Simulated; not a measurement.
# GaSe: electron bands

A single layer of GaSe with an oblique cell, 4.8 Å from its lowest to its highest nuclei, with a = 6.608 Å and b = 3.815 Å in the plane at 30.0°. The bands below were computed with PBE (a plane-wave cutoff of 420 eV and 14 × 14 × 1 k-points). Zero is the top of the valence band.

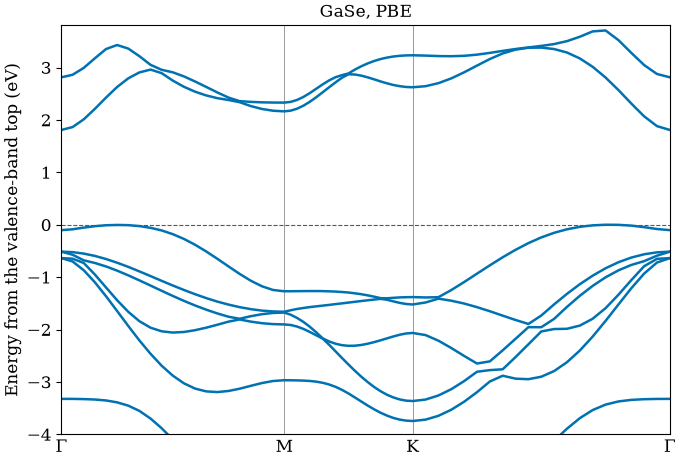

On the lines shown, the highest filled state is between Γ and K (about 25 % of the way from Γ), the lowest empty one at Γ. The gap between them is 1.81 eV and indirect; the smallest vertical gap is 1.91 eV, at Γ. Another maximum, between Γ and M (about 25 % of the way from Γ), lies only 4 meV lower. Gaps from PBE tend to fall short of measured ones, often by a third or more. Spin–orbit coupling isn't included.

| point | highest filled (eV) | lowest empty (eV) | difference (eV) |
| --- | --- | --- | --- |
| Γ | −0.10 | 1.81 | 1.91 |
| M | −1.27 | 2.16 | 3.43 |
| K | −1.38 | 2.62 | 4.00 |

Cost of the run (SCF and bands, PBE, GaSe, 4 atoms, k-mesh 14×14×1, cutoff 420 eV): 9.3 s of wall time on 4 threads of Arm Neoverse V2, shared host.
